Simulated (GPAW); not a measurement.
# The refractive index n and extinction coefficient k of KI

KI in the cubic space group Fm3̄m, a = 7.066 Å. GPAW computed the response with LDA, in the random-phase approximation with local fields, on a mesh of 12 × 12 × 12 k-points, with Lorentzian lines of 0.20 eV full width, widened afterwards by a Gaussian of 0.39 eV to dampen the ripples of the k-mesh. The curves follow from the dielectric function.

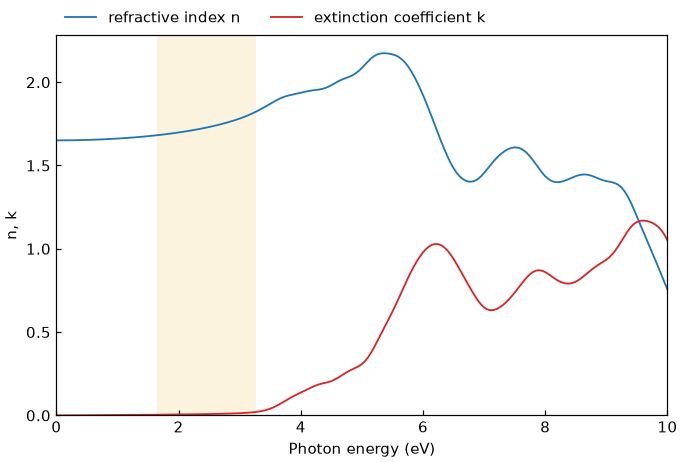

Far below the gap n is 1.65, and at 3 eV it has grown to 1.78. The smallest vertical gap on the mesh is 3.62 eV. n is largest at 5.4 eV, with 2.17. k, which sets how fast the wave dies away, is largest at 9.6 eV (1.17). Visible light is shaded. All of it lies below the calculated gap, so a perfect crystal would be colourless at this level.

Small bumps, above all near the onset, can be left over from the k-mesh. Excitons, which would raise the index near the gap, are left out. LDA as a rule gives too small a gap, and with it too large a refractive index. Spin–orbit coupling, sizeable for I, isn't included.

Wall times in the study that this comes from, which may hold more runs than are used here (GPAW, LDA, KI, 2 atoms, cutoff 450 eV), all on 1 thread of Intel Xeon Platinum 8375C at 2.90GHz (Ice Lake), shared host:

| run | k-mesh | local-field cutoff | wall time |
| --- | --- | --- | --- |
| SCF | 6×6×6 | – | 4.5 s |
| states at fixed density | 12×12×12 | – | 1.8 min |
| dielectric function | 12×12×12 | 60 eV | 15 s |

Each time is that of one step. Some steps read the files of earlier runs, which need not all be listed here.
